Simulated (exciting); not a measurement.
# Electron–core-hole interaction in the Mg K spectrum of NaMgF3, part 2 of 2

How far do the exchange and direct terms reshape the Mg K edge of NaMgF3?

exciting sodium; X-ray absorption, core-level Bethe-Salpeter equation, exchange and statically screened direct term, Tamm-Dancoff, all-electron LAPW+lo LDA.

So far. Step 6 (Exchange alone): Maxima (height): 10.7 eV (0.85), 13.8 eV (0.50) and 17.3 eV (0.96). The spectrum is that of the independent-particle run within 1 %. Step 7 (Direct term alone): Maxima (height): 3.2 eV (0.88), 5.5 eV (1.00) and 11.5 eV (0.39). The spectrum is that of the singlet run within 1 %.

**8. Another input**

In this try the input is made faulty on purpose, to show what that does.

Input file input.xml:

```
<input>
  <title>NaMgF3</title>
  <structure speciespath="." autormt="false" epslat="1.0e-5">
    <crystal>
      <basevect>7.4660036711 0.0000000000 0.0000000000</basevect>
      <basevect>0.0000000000 7.4660036711 0.0000000000</basevect>
      <basevect>0.0000000000 0.0000000000 7.4660036711</basevect>
    </crystal>
    <species speciesfile="Mg.xml" rmt="2.099">
      <atom coord="0.5000000000 0.5000000000 0.5000000000"/>
    </species>
    <species speciesfile="Na.xml" rmt="2.207">
      <atom coord="0.0000000000 0.0000000000 0.0000000000"/>
    </species>
    <species speciesfile="F.xml" rmt="1.522">
      <atom coord="0.0000000000 0.5000000000 0.5000000000"/>
      <atom coord="0.5000000000 0.0000000000 0.5000000000"/>
      <atom coord="0.5000000000 0.5000000000 0.0000000000"/>
    </species>
  </structure>
  <groundstate do="skip" xctype="LDA_PW" ngridk="4 4 4" rgkmax="7" gmaxvr="14" nempty="8" swidth="0.001" maxscl="100" epsengy="1e-5"/>
  <xs xstype="BSE" ngridk="2 2 2" ngridq="2 2 2" vkloff="0 0 0" rgkmax="7" nempty="27" gqmax="3" lmaxapwwf="5" lmaxemat="2" broad="0.01654" tevout="true">
    <energywindow intv="45.472 47.089" points="440"/>
    <screening screentype="full" nempty="47"/>
    <BSE xas="true" xasspecies="1" xasatom="1" xasedge="K" bsetype="singlet" nstlxas="1 23"/>
    <qpointset>
      <qpoint>0 0 0</qpoint>
    </qpointset>
    <plan>
      <doonly task="xsgeneigvec"/>
      <doonly task="writepmatxs"/>
      <doonly task="scrgeneigvec"/>
      <doonly task="scrwritepmat"/>
      <doonly task="screen"/>
      <doonly task="scrcoulint"/>
      <doonly task="exccoulint"/>
    </plan>
  </xs>
</input>
```

Input file input.xml for the last start (plan only):

```
  <plan>
    <doonly task="bse"/>
  </plan>
```

On the command line:

```bash
OMP_NUM_THREADS=1 mpirun -n 2 exciting
OMP_NUM_THREADS=2 exciting
```

Numbers of over 12 decimals in the logs are rounded to 6 here.

Output:

```text
| EXCITING SODIUM started for task xsgeneigvec ( 301)                          =
One-shot GS runs for BSE calculations
One-shot GS runs for k+qmt/2 grids
Info(xsgeneigvec): Generating eigenvectors for Q-point      1
Info(xsgeneigvec): Generation of eigenvectors finished
| EXCITING SODIUM started for task writepmatxs ( 320)                          =
Info(writepmatxs): Momentum matrix elements finished
| EXCITING SODIUM started for task scrgeneigvec ( 401)                         =
One-shot GS runs for BSE calculations
One-shot GS runs for k+qmt/2 grids
[...]
Info(setup_bse_block): Setting up RR part of hamiltonian
Info(setup_bse_block): Singlet spin state
Info(bse): Diagonalizing RR Hamiltonian (TDA)
Info(bse): Invoking Lapack routine ZHEEVR
       368 eigen solutions found in the interval:
         i1=       1 i2=     368
Info(bse): Writing excition energies and oscillator strengths to text file.
Info(makespectrum_dist): Making spectrum using formula for coupling with time reversed AR basis.
Info(makespectrum_dist): Using formalism for vanishing momentum transfer.
Info(writederived): Writing quantities derived from the macroscopic dielectric function.
Info(bselauncher): Spectrum finished for iqmt=  1
Info(bselauncher): All done for BSE type singlet
```

The job ended after 1.9 min (2 MPI ranks of Arm Neoverse V2, shared host).

The input has a fault: a coarse mesh through the zone centre samples only symmetric points. In all it changes the k mesh from 4×4×4 to 2×2×2 and mesh offset from shifted to 0 0 0. Against the singlet run the r.m.s. difference is 48 %. The highest maximum lies at 6.4 eV (1.46), against 5.5 eV (1.00). The first bright state moves from -0.75 to 0.62 eV. The lowest bare transition of this run lies at 0.00 eV, against 0.35. A coarse mesh samples few band energies, and it inflates the long-range part of the attraction. Symmetric points repeat the same band energies.

| E (eV) | first run | this run |
| --- | --- | --- |
| -3.0 | 0.02 | 0.02 |
| -2.0 | 0.04 | 0.03 |
| -1.0 | 0.08 | 0.05 |
| 0.0 | 0.21 | 0.14 |
| 1.0 | 0.33 | 0.27 |
| 2.0 | 0.47 | 0.60 |
| 3.0 | 0.85 | 0.57 |
| 4.0 | 0.76 | 0.75 |
| 5.0 | 0.85 | 0.43 |
| 6.0 | 0.79 | 0.88 |
| 7.0 | 0.63 | 0.71 |
| 8.0 | 0.34 | 0.49 |
| 9.0 | 0.25 | 0.55 |
| 10.0 | 0.31 | 0.18 |
| 11.0 | 0.36 | 0.26 |
| 12.0 | 0.36 | 0.12 |
| 13.0 | 0.33 | 0.27 |
| 14.0 | 0.31 | 0.59 |
| 15.0 | 0.22 | 0.18 |
| 16.0 | 0.15 | 0.24 |
| 17.0 | 0.09 | 0.06 |
| 18.0 | 0.06 | 0.03 |
| 19.0 | 0.05 | 0.02 |
| 20.0 | 0.05 | 0.02 |

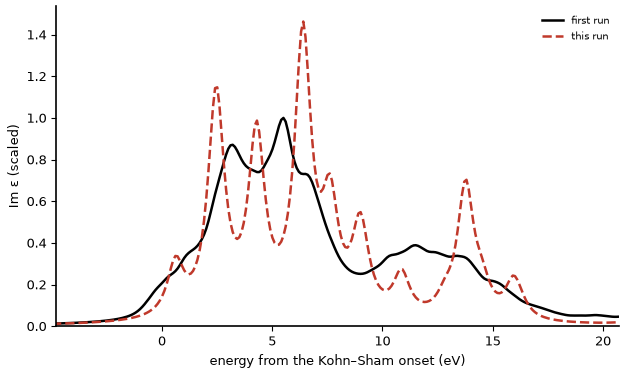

This run beside the first singlet run.

**9. The levels of theory side by side**

| level | curve passes 0.15 (eV) | highest maximum (eV) | its height |
| --- | --- | --- | --- |
| IP | 6.9 | 17.3 | 0.96 |
| RPA | 6.9 | 17.3 | 0.96 |
| direct only | -0.4 | 5.5 | 1.00 |
| singlet | -0.4 | 5.5 | 1.00 |

| E (eV) | IP | RPA | direct only | singlet |
| --- | --- | --- | --- | --- |
| -3.0 | 0.00 | 0.00 | 0.02 | 0.02 |
| -2.0 | 0.01 | 0.01 | 0.04 | 0.04 |
| -1.0 | 0.01 | 0.01 | 0.08 | 0.08 |
| 0.0 | 0.01 | 0.01 | 0.21 | 0.21 |
| 1.0 | 0.01 | 0.01 | 0.33 | 0.33 |
| 2.0 | 0.02 | 0.02 | 0.47 | 0.47 |
| 3.0 | 0.04 | 0.04 | 0.86 | 0.85 |
| 4.0 | 0.05 | 0.05 | 0.76 | 0.76 |
| 5.0 | 0.10 | 0.10 | 0.85 | 0.85 |
| 6.0 | 0.15 | 0.15 | 0.79 | 0.79 |
| 7.0 | 0.16 | 0.16 | 0.63 | 0.63 |
| 8.0 | 0.21 | 0.20 | 0.34 | 0.34 |
| 9.0 | 0.29 | 0.29 | 0.25 | 0.25 |
| 10.0 | 0.58 | 0.57 | 0.31 | 0.31 |
| 11.0 | 0.81 | 0.81 | 0.36 | 0.36 |
| 12.0 | 0.47 | 0.47 | 0.36 | 0.36 |
| 13.0 | 0.47 | 0.47 | 0.33 | 0.33 |
| 14.0 | 0.49 | 0.49 | 0.31 | 0.31 |
| 15.0 | 0.46 | 0.45 | 0.22 | 0.22 |
| 16.0 | 0.72 | 0.72 | 0.15 | 0.15 |
| 17.0 | 0.91 | 0.91 | 0.09 | 0.09 |
| 18.0 | 0.74 | 0.75 | 0.06 | 0.06 |
| 19.0 | 0.48 | 0.49 | 0.05 | 0.05 |
| 20.0 | 0.23 | 0.23 | 0.05 | 0.05 |

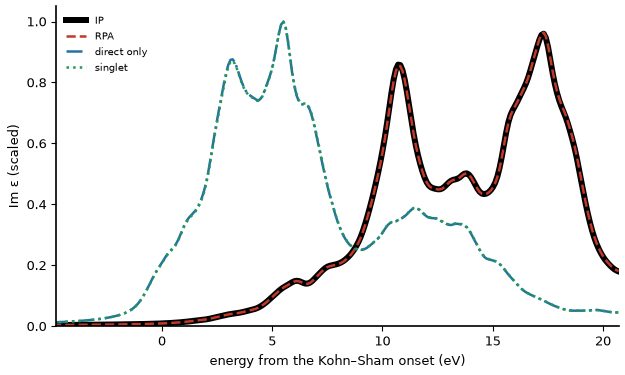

The spectrum at each level.

**10. What came out**

```json
{"absorber and edge": "Mg K, atom 1", "surroundings": "6 F at 1.98 Å (octahedral, site symmetry m-3m)", "first bright state": "-0.75 eV from the Kohn–Sham onset, on this mesh", "highest maximum": "5.5 eV", "cost of the BSE run": "23 min on 2 MPI ranks of Arm Neoverse V2, shared host; the last task ran on as many threads"}
```

**Reading.** Is a core exciton bound? Yes on this mesh: the first bright state (over 5 % of the brightest) lies at -0.75 eV from the Kohn–Sham onset and at -1.10 eV from the lowest bare transition of its own mesh; weaker or dark states reach down to -1.87 eV. Exchange alone changes the independent-particle spectrum by 0.5 % r.m.s. Leaving exchange out of the full kernel changes the spectrum by 0.5 % r.m.s. With 64 k points the binding energies are rough, and fine structure above the first lines is partly noise of the mesh. Exchange and the short-range direct term aren't converged in the kernel cutoff. The zero comes from the unshifted 4×4×4 ground-state mesh; it is exact only where the band minimum lies on that mesh. The Kohn–Sham onset, 1249 eV, is no photon energy (tabulated edge of the element: 1303 eV): the scale needs a rigid shift. No quasiparticle correction widens the gap or stretches the bands. Vibrations and energy-dependent lifetimes are left out. The structure is a Materials Project entry, computed there, and may be a hypothetical form.

[Banner, clock and machine lines of the logs are left out without a mark of their own.]

[Logs are printed without paths, hosts, clocks, repeated set-up lines and the standing remarks that a program may print on its own settings, such as how far it seeks lower states.]

[Hosts, paths, dates, database ids (printed as entryN), source tags and the programs' standing remarks are cut or masked in the printed files.]
